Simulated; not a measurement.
## SnO2: geometry relaxation (part 1 of 2)

The run: geometry relaxation of SnO2 (6 atoms in the cell). Method and program: DFT, LDA, plane waves, PAW, no spin polarisation.

The structure derives from a Materials Project entry. The geometry comes from this level: PBE. Figures and captions count atoms from 1; the log counts them from 0 in places.

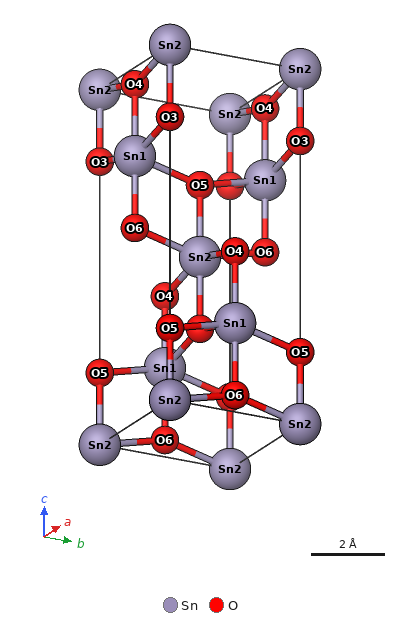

The input geometry (ball-and-stick view of the cell 2 times as large as that of the calculation, set on its symmetry axes, seen at an oblique angle; atoms are numbered from 1 in the order of the input). An atom can appear more than once, as a periodic image.

### Input
```yaml
crystal:
  lattice:
    - [-2.0261270742, 2.0261270742, 5.1814038282]
    - [2.0261270742, -2.0261270742, 5.1814038282]
    - [2.0261270742, 2.0261270742, -5.1814038282]
  atoms:
    - { symbol: Sn, position: [0.75, 0.25, 0.5] }
    - { symbol: Sn, position: [0.0, 0.0, 0.0] }
    - { symbol: O, position: [0.7975941566, 0.7975941566, 0.0] }
    - { symbol: O, position: [0.9524058434, 0.4524058434, 0.5] }
    - { symbol: O, position: [0.2024058434, 0.2024058434, 0.0] }
    - { symbol: O, position: [0.5475941566, 0.0475941566, 0.5] }
kpoints:
  mp_grid: { grid: [8, 8, 8] }
hamiltonian:
  xc: lda
scf:
  occupations: { method: fermi_dirac, width: 0.02 }
relax:
  f_tol: 0.005
  cell: {}
output:
  write_density: true
  write_potential: true
  elf: true
  volumetric_format: npy
```

Machine: 4 threads of Arm Neoverse V1, 24 GiB of memory available, shared host.

Run as:
```bash
dft run input.yaml --threads 4 --pin off --max-ram 5529MiB --backend cpu --events-out ev --progress --plain --runs-dir out
```

### The program's output
```
Engine: dft, aarch64-unknown-linux-gnu
Pseudopotentials: kind: paw
Pseudopotential: Sn, paw, valence charge 14, recommended cutoff 420 eV (normal), Sn.paw
Pseudopotential: O, paw, valence charge 6, recommended cutoff 420 eV (normal), O.paw
Functional definition: SPW92
  exchange = slater_x
  correlation = pw_c
Crystal: 6 atoms, lattice volume = 85.083 Å³
Basis set: ecut = 420 eV, 1669 PW (Γ)
Bands: 32, of which v1, the nominal top of the filled ones, is band 26 counted from 1 (25 counted from 0)
Symmetry: 16 space group operations
Space group: I41/amd (ITA 141), of the structure as read, at distance tolerance 4.4e-5 Å
k-points: 59 of 512
Non-local potential: Sn, projectors of the file, l = 0: 2, l = 1: 2, l = 2: 2, l = 3: 2
Non-local potential: O, projectors of the file, l = 0: 2, l = 1: 2, l = 2: 1
PAW form: soft (Blöchl's): semilocal exchange-correlation on the pseudo side does not see the compensation charge
PAW frozen core: Sn, regenerated for the run's functional, and the local potential with it (the file was generated under x = pbe(κ = 0.804, μ = 0.2195149727645171), c = pbe(β = 0.06672455060314922))
PAW frozen core: O, regenerated for the run's functional, and the local potential with it (the file was generated under x = pbe(κ = 0.804, μ = 0.2195149727645171), c = pbe(β = 0.06672455060314922))
PAW one-centre angular grid: Sn, 590 points (default); XC on 64 Gauss nodes
PAW one-centre angular grid: O, 110 points (default); XC on 64 Gauss nodes
Initial density: superposition of atomic densities (neutral atoms: chi_scale 0, normalization atom), corrected by the library's trained network
Initial wavefunctions: pseudopotential atomic-orbital guess
Functional: x = slater, c = lda
SCF iter   1: F=—  HF=-13979.739216 eV  |F-HF|=—  |Δ(HF+E_count)|=         —  Δρ=1.66e-2  dr2=2.02e-1  ethr=1.77e-3  ⟨swp⟩=6.4  Hψ=8404  notcnv=0  defer=1
preconditioner: auto → Resta (q_TF=auto, 2.513 Å⁻¹)  ε∞=3.4  [insulator: Δε(μ)=1.020 eV  Ē_g=18.626 eV  σ=0.020 eV  W_gap=1.00  n_scr=32 (ndim 8)  ℏωp=29.0 eV  f_vac=0.148  D(μ)=0.00/eV (n_scr^D=0)  ε∞_Penn≈3.4]
SCF iter   2: F=—  HF=-13979.683343 eV  |F-HF|=—  |Δ(HF+E_count)|=   5.59e-2  Δρ=4.45e-3  dr2=6.26e-3  ethr=3.88e-4  ⟨swp⟩=2.1  Hψ=3151  notcnv=0  defer=111
SCF iter   3: F=—  HF=-13979.681010 eV  |F-HF|=—  |Δ(HF+E_count)|=   2.33e-3  Δρ=1.84e-3  dr2=1.76e-3  ethr=1.20e-5  ⟨swp⟩=2.1  Hψ=3531  notcnv=0  defer=111
SCF iter   4: F=—  HF=-13979.680445 eV  |F-HF|=—  |Δ(HF+E_count)|=   5.66e-4  Δρ=3.21e-4  dr2=9.01e-5  ethr=3.39e-6  ⟨swp⟩=2.0  Hψ=3283  notcnv=0  defer=111
SCF iter   5: F=—  HF=-13979.680444 eV  |F-HF|=—  |Δ(HF+E_count)|=   9.89e-7  Δρ=7.75e-5  dr2=6.05e-6  ethr=1.73e-7  ⟨swp⟩=2.4  Hψ=2457  notcnv=0  defer=111
SCF iter   6: F=—  HF=-13979.680445 eV  |F-HF|=—  |Δ(HF+E_count)|=   1.79e-6  Δρ=2.14e-5  dr2=3.27e-7  ethr=1.16e-8  ⟨swp⟩=2.0  Hψ=2220  notcnv=0  defer=111
SCF iter   7: F=-13979.680445 eV  HF=-13979.680445 eV  |F-HF|=4.00e-10  |Δ(HF+E_count)|=   3.29e-8  Δρ=2.48e-6  dr2=5.22e-9  ethr=1.92e-10  ⟨swp⟩=9.8  Hψ=12570  notcnv=0
SCF 1 converged in 7 iterations: F = -13979.680445 eV  dr2 = 5.22e-9
  greatest PAW one-centre occupation: 0.997 electrons in one spin orbital (limit 2), on the Sn atom at site 1 (counted from 0), in its partial waves of l = 2
relax step   1: F+E_penalty+E_count = -13979.68044536 eV  Δ(F+E_penalty+E_count) = +0.000e0 eV  max|allowed force component| = 2.342e-1 eV/Å  Δτ_max = 0.0000 Å  P = -9.093 GPa  Ω = 85.083 Å³  (7 SCF iters, dr2 threshold 1.00e-7 eV, accepted)
Crystal: 6 atoms, lattice volume = 80.549 Å³
Basis set: ecut = 420 eV, 1589 PW (Γ)
Initial density: handed on by an earlier stage of this run
Initial wavefunctions: those handed on with the density
iter 1 solved again at ethr=1.27e-4 eV; its pass at ethr=3.10e-3 eV (dr2=6.62e-2 eV) is discarded
SCF iter   1: F=—  HF=-13979.862599 eV  |F-HF|=—  |Δ(HF+E_count)|=         —  Δρ=9.79e-3  dr2=6.56e-2  ethr=1.27e-4  ⟨swp⟩=2.1  Hψ=9990  notcnv=0
preconditioner: auto → Resta (q_TF=auto, 2.536 Å⁻¹)  ε∞=3.4  [insulator: Δε(μ)=1.769 eV  Ē_g=19.206 eV  σ=0.020 eV  W_gap=1.00  n_scr=24 (ndim 8)  ℏωp=29.8 eV  f_vac=0.121  D(μ)=0.00/eV (n_scr^D=0)  ε∞_Penn≈3.4]
SCF iter   2: F=—  HF=-13979.843300 eV  |F-HF|=—  |Δ(HF+E_count)|=   1.93e-2  Δρ=2.76e-3  dr2=5.15e-3  ethr=1.26e-4  ⟨swp⟩=2.0  Hψ=2925  notcnv=0
SCF iter   3: F=—  HF=-13979.841997 eV  |F-HF|=—  |Δ(HF+E_count)|=   1.30e-3  Δρ=1.31e-3  dr2=1.70e-3  ethr=9.89e-6  ⟨swp⟩=3.0  Hψ=3674  notcnv=0
SCF iter   4: F=—  HF=-13979.841457 eV  |F-HF|=—  |Δ(HF+E_count)|=   5.39e-4  Δρ=2.24e-4  dr2=7.29e-5  ethr=3.28e-6  ⟨swp⟩=2.7  Hψ=3383  notcnv=0
SCF iter   5: F=—  HF=-13979.841451 eV  |F-HF|=—  |Δ(HF+E_count)|=   6.50e-6  Δρ=7.28e-5  dr2=4.27e-6  ethr=1.40e-7  ⟨swp⟩=2.8  Hψ=3515  notcnv=0
SCF iter   6: F=-13979.841453 eV  HF=-13979.841453 eV  |F-HF|=4.93e-8  |Δ(HF+E_count)|=   2.14e-6  Δρ=1.00e-5  dr2=6.60e-8  ethr=1.15e-9  ⟨swp⟩=9.9  Hψ=13595  notcnv=0
SCF 2 converged in 6 iterations: F = -13979.841453 eV  dr2 = 6.60e-8
relax step   2: F+E_penalty+E_count = -13979.84145297 eV  Δ(F+E_penalty+E_count) = -1.610e-1 eV  max|allowed force component| = 4.694e-2 eV/Å  Δτ_max = 0.0057 Å  P = +0.004 GPa  Ω = 80.549 Å³  energy of the carried Pulay correction = +2.817e-2 eV  (6 SCF iters, dr2 threshold 6.00e-7 eV, accepted)
Crystal: 6 atoms, lattice volume = 80.522 Å³
iter 1 solved again at ethr=1.10e-8 eV; its pass at ethr=3.10e-3 eV (dr2=5.73e-6 eV) is discarded
SCF iter   1: F=—  HF=-13979.842225 eV  |F-HF|=—  |Δ(HF+E_count)|=         —  Δρ=1.61e-4  dr2=7.87e-6  ethr=1.10e-8  ⟨swp⟩=3.0  Hψ=10911  notcnv=0
preconditioner: auto → Resta (q_TF=auto, 2.537 Å⁻¹)  ε∞=3.4  [insulator: Δε(μ)=1.715 eV  Ē_g=19.145 eV  σ=0.020 eV  W_gap=1.00  n_scr=24 (ndim 8)  ℏωp=29.8 eV  f_vac=0.131  D(μ)=0.00/eV (n_scr^D=0)  ε∞_Penn≈3.4]
SCF iter   2: F=—  HF=-13979.842223 eV  |F-HF|=—  |Δ(HF+E_count)|=   2.23e-6  Δρ=8.56e-5  dr2=2.34e-6  ethr=1.10e-8  ⟨swp⟩=1.0  Hψ=1888  notcnv=0
SCF iter   3: F=-13979.842222 eV  HF=-13979.842222 eV  |F-HF|=1.07e-7  |Δ(HF+E_count)|=   6.67e-7  Δρ=1.51e-5  dr2=1.51e-7  ethr=1.15e-9  ⟨swp⟩=7.9  Hψ=13895  notcnv=0
SCF 3 converged in 3 iterations: F = -13979.842222 eV  dr2 = 1.51e-7
relax step   3: F+E_penalty+E_count = -13979.84222217 eV  Δ(F+E_penalty+E_count) = -7.692e-4 eV  max|allowed force component| = 2.067e-2 eV/Å  Δτ_max = 0.0001 Å  P = +0.002 GPa  Ω = 80.522 Å³  energy of the carried Pulay correction = +2.834e-2 eV  (3 SCF iters, dr2 threshold 6.00e-7 eV, accepted)
Crystal: 6 atoms, lattice volume = 80.508 Å³
iter 1 solved again at ethr=2.69e-8 eV; its pass at ethr=3.10e-3 eV (dr2=1.40e-5 eV) is discarded
SCF iter   1: F=—  HF=-13979.842543 eV  |F-HF|=—  |Δ(HF+E_count)|=         —  Δρ=2.04e-4  dr2=1.22e-5  ethr=2.69e-8  ⟨swp⟩=3.0  Hψ=10783  notcnv=0
preconditioner: auto → Resta (q_TF=auto, 2.537 Å⁻¹)  ε∞=3.4  [insulator: Δε(μ)=1.711 eV  Ē_g=19.144 eV  σ=0.020 eV  W_gap=1.00  n_scr=24 (ndim 8)  ℏωp=29.8 eV  f_vac=0.131  D(μ)=0.00/eV (n_scr^D=0)  ε∞_Penn≈3.4]
SCF iter   2: F=—  HF=-13979.842541 eV  |F-HF|=—  |Δ(HF+E_count)|=   2.27e-6  Δρ=1.09e-4  dr2=3.79e-6  ethr=2.35e-8  ⟨swp⟩=1.0  Hψ=1888  notcnv=0
SCF iter   3: F=—  HF=-13979.842541 eV  |F-HF|=—  |Δ(HF+E_count)|=   4.46e-7  Δρ=2.65e-5  dr2=4.33e-7  ethr=7.28e-9  ⟨swp⟩=2.0  Hψ=2890  notcnv=0
SCF iter   4: F=-13979.842541 eV  HF=-13979.842541 eV  |F-HF|=1.19e-9  |Δ(HF+E_count)|=   8.33e-8  Δρ=6.62e-6  dr2=2.39e-8  ethr=6.29e-10  ⟨swp⟩=9.8  Hψ=12967  notcnv=0
SCF 4 converged in 4 iterations: F = -13979.842541 eV  dr2 = 2.39e-8
relax step   4: F+E_penalty+E_count = -13979.84254069 eV  Δ(F+E_penalty+E_count) = -3.185e-4 eV  max|allowed force component| = 2.048e-4 eV/Å  Δτ_max = 0.0009 Å  P = +0.007 GPa  Ω = 80.508 Å³  energy of the carried Pulay correction = +2.843e-2 eV  (4 SCF iters, dr2 threshold 3.27e-7 eV, accepted)
Initial wavefunctions: pseudopotential atomic-orbital guess (no wavefunctions were taken with the density)
iter 1 solved again at ethr=9.71e-8 eV; its pass at ethr=3.10e-3 eV (dr2=5.05e-5 eV) is discarded
SCF iter   1: F=—  HF=-13979.820166 eV  |F-HF|=—  |Δ(HF+E_count)|=         —  Δρ=5.04e-4  dr2=2.85e-5  ethr=9.71e-8  ⟨swp⟩=3.2  Hψ=14026  notcnv=0
preconditioner: auto → Resta (q_TF=auto, 2.537 Å⁻¹)  ε∞=3.4  [insulator: Δε(μ)=1.709 eV  Ē_g=19.144 eV  σ=0.020 eV  W_gap=1.00  n_scr=24 (ndim 8)  ℏωp=29.8 eV  f_vac=0.131  D(μ)=0.00/eV (n_scr^D=0)  ε∞_Penn≈3.4]
SCF iter   2: F=—  HF=-13979.820164 eV  |F-HF|=—  |Δ(HF+E_count)|=   1.29e-6  Δρ=2.39e-4  dr2=7.79e-6  ethr=5.48e-8  ⟨swp⟩=2.1  Hψ=2700  notcnv=0
SCF iter   3: F=—  HF=-13979.820168 eV  |F-HF|=—  |Δ(HF+E_count)|=   3.37e-6  Δρ=8.23e-5  dr2=7.00e-7  ethr=1.50e-8  ⟨swp⟩=2.0  Hψ=2213  notcnv=0
SCF iter   4: F=—  HF=-13979.820167 eV  |F-HF|=—  |Δ(HF+E_count)|=   5.54e-7  Δρ=2.98e-6  dr2=3.69e-9  ethr=1.35e-9  ⟨swp⟩=2.0  Hψ=2709  notcnv=0
SCF iter   5: F=—  HF=-13979.820167 eV  |F-HF|=—  |Δ(HF+E_count)|=  9.33e-10  Δρ=5.05e-7  dr2=1.34e-10  ethr=7.10e-12  ⟨swp⟩=2.0  Hψ=3046  notcnv=0
SCF iter   6: F=-13979.820167 eV  HF=-13979.820167 eV  |F-HF|=1.82e-12  |Δ(HF+E_count)|=  9.09e-12  Δρ=1.84e-7  dr2=2.38e-11  ethr=1.00e-12  ⟨swp⟩=6.9  Hψ=9275  notcnv=0
SCF 5 converged in 6 iterations: F = -13979.820167 eV  dr2 = 2.38e-11
relax step   5: F+E_penalty+E_count = -13979.82016712 eV  Δ(F+E_penalty+E_count) = +2.237e-2 eV  max|allowed force component| = 5.361e-4 eV/Å  Δτ_max = 0.0000 Å  P = -0.405 GPa  Ω = 80.508 Å³  stress off target by 4.12e-1 GPa  SCF on the basis re-selected at this cell (its energy is not comparable with the rows above)  (6 SCF iters)
basis re-selected at this cell: Δ(F+E_penalty+E_count) = +2.237e-2 eV, ΔP = -0.412 GPa vs the last step (what re-selecting the basis moved, of the pressure what is left beyond the Pulay correction that the steps carried, after the strain that the cell walked since its last selection, with what the two solves' SCF thresholds leave and, on support functions, any second-order correction that the steps lacked; it is no measure of the basis error at this ecutwfc). This SCF's stress stands 4.12e-1 GPa from its target on what of the cell is left free (relax.cell.stress_tol is 5.00e-2 GPa) and its largest allowed force component is 5.36e-4 eV/Å (relax.f_tol is 5.00e-3 eV/Å): not within both, so this SCF does not close the relaxation
Crystal: 6 atoms, lattice volume = 80.294 Å³
iter 1 solved again at ethr=3.05e-7 eV; its pass at ethr=3.10e-3 eV (dr2=1.59e-4 eV) is discarded
SCF iter   1: F=—  HF=-13979.821797 eV  |F-HF|=—  |Δ(HF+E_count)|=         —  Δρ=4.93e-4  dr2=1.55e-4  ethr=3.05e-7  ⟨swp⟩=2.3  Hψ=9543  notcnv=0
preconditioner: auto → Resta (q_TF=auto, 2.538 Å⁻¹)  ε∞=3.4  [insulator: Δε(μ)=1.735 eV  Ē_g=19.168 eV  σ=0.020 eV  W_gap=1.00  n_scr=24 (ndim 8)  ℏωp=29.9 eV  f_vac=0.129  D(μ)=0.00/eV (n_scr^D=0)  ε∞_Penn≈3.4]
SCF iter   2: F=—  HF=-13979.821753 eV  |F-HF|=—  |Δ(HF+E_count)|=   4.41e-5  Δρ=1.52e-4  dr2=1.22e-5  ethr=2.97e-7  ⟨swp⟩=2.0  Hψ=2568  notcnv=0
SCF iter   3: F=—  HF=-13979.821750 eV  |F-HF|=—  |Δ(HF+E_count)|=   2.34e-6  Δρ=7.30e-5  dr2=3.74e-6  ethr=2.35e-8  ⟨swp⟩=2.0  Hψ=3227  notcnv=0
SCF iter   4: F=-13979.821749 eV  HF=-13979.821749 eV  |F-HF|=3.20e-8  |Δ(HF+E_count)|=   8.79e-7  Δρ=1.11e-5  dr2=1.75e-7  ethr=8.16e-10  ⟨swp⟩=7.7  Hψ=13703  notcnv=0
SCF 6 converged in 4 iterations: F = -13979.821749 eV  dr2 = 1.75e-7
relax step   6: F+E_penalty+E_count = -13979.82174933 eV  Δ(F+E_penalty+E_count) = -1.582e-3 eV  max|allowed force component| = 3.049e-4 eV/Å  Δτ_max = 0.0015 Å  P = +0.039 GPa  Ω = 80.294 Å³  energy of the carried Pulay correction = +1.339e-3 eV  (4 SCF iters, dr2 threshold 4.24e-7 eV, accepted)
iter 1 solved again at ethr=3.66e-8 eV; its pass at ethr=3.10e-3 eV (dr2=1.91e-5 eV) is discarded
SCF iter   1: F=—  HF=-13979.820383 eV  |F-HF|=—  |Δ(HF+E_count)|=         —  Δρ=3.09e-5  dr2=2.71e-7  ethr=3.66e-8  ⟨swp⟩=3.5  Hψ=14163  notcnv=0
preconditioner: auto → Resta (q_TF=auto, 2.538 Å⁻¹)  ε∞=3.4  [insulator: Δε(μ)=1.732 eV  Ē_g=19.166 eV  σ=0.020 eV  W_gap=1.00  n_scr=24 (ndim 8)  ℏωp=29.9 eV  f_vac=0.130  D(μ)=0.00/eV (n_scr^D=0)  ε∞_Penn≈3.4]
SCF iter   2: F=—  HF=-13979.820384 eV  |F-HF|=—  |Δ(HF+E_count)|=   1.26e-6  Δρ=1.48e-5  dr2=1.10e-7  ethr=5.22e-10  ⟨swp⟩=2.6  Hψ=3238  notcnv=0
SCF iter   3: F=—  HF=-13979.820384 eV  |F-HF|=—  |Δ(HF+E_count)|=   2.32e-9  Δρ=6.62e-6  dr2=2.53e-8  ethr=2.11e-10  ⟨swp⟩=2.2  Hψ=2398  notcnv=0
SCF iter   4: F=—  HF=-13979.820384 eV  |F-HF|=—  |Δ(HF+E_count)|=   1.49e-9  Δρ=1.31e-6  dr2=1.44e-9  ethr=4.87e-11  ⟨swp⟩=2.2  Hψ=2845  notcnv=0
SCF iter   5: F=-13979.820384 eV  HF=-13979.820384 eV  |F-HF|=2.00e-11  |Δ(HF+E_count)|=  2.91e-10  Δρ=2.15e-7  dr2=2.90e-11  ethr=1.00e-12  ⟨swp⟩=5.4  Hψ=11021  notcnv=0
SCF 7 converged in 5 iterations: F = -13979.820384 eV  dr2 = 2.90e-11
relax step   7: F+E_penalty+E_count = -13979.82038382 eV  Δ(F+E_penalty+E_count) = +1.366e-3 eV  max|allowed force component| = 3.022e-4 eV/Å  Δτ_max = 0.0000 Å  P = +0.026 GPa  Ω = 80.294 Å³  stress off target by 2.63e-2 GPa  SCF on the basis re-selected at this cell (its energy is not comparable with the rows above)  (5 SCF iters)
```

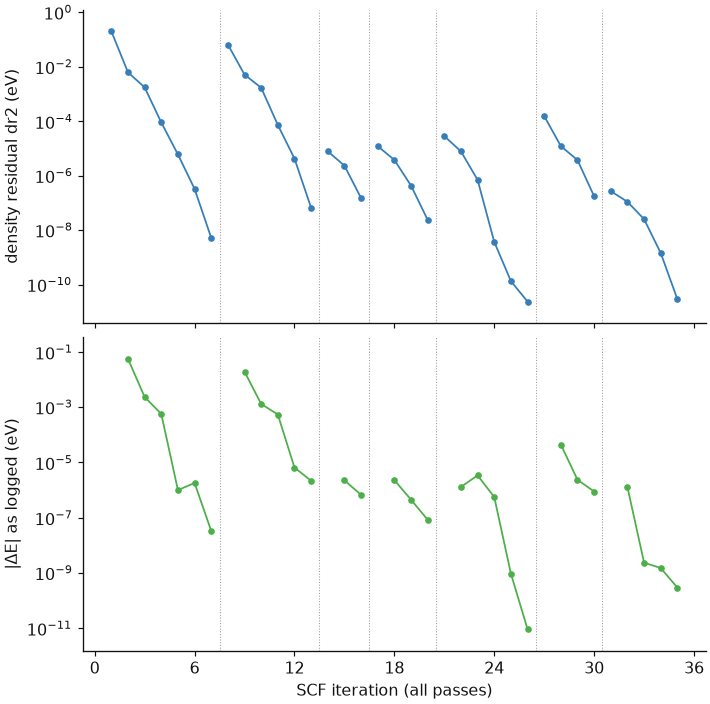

Convergence of the self-consistent field: density residual dr2 and size of the energy change against the SCF iteration. The dotted lines part the SCF passes of the relaxation: geometry steps, rejected trials and re-solves on a re-selected basis. The 7 passes take 3 to 7 iterations each, 35 in all.

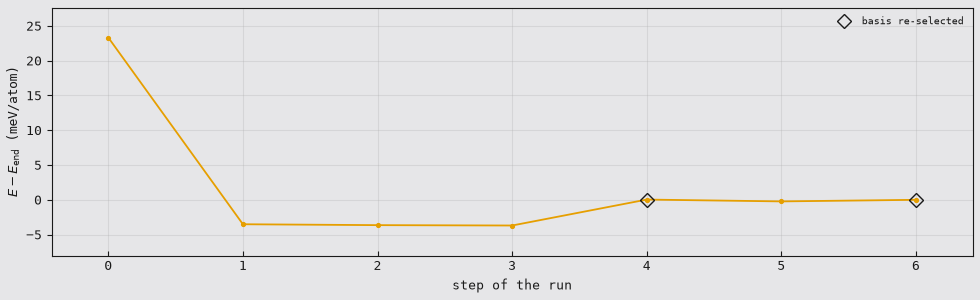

Progress of the relaxation, step by step (the first geometry is step 0 here and step 1 in the log).

Cost: the LDA relaxation behind this (6 atoms in its input) took 19 s of wall time on 4 threads of Arm Neoverse V1. The machine was shared, so the time is rough. The program was a development build.
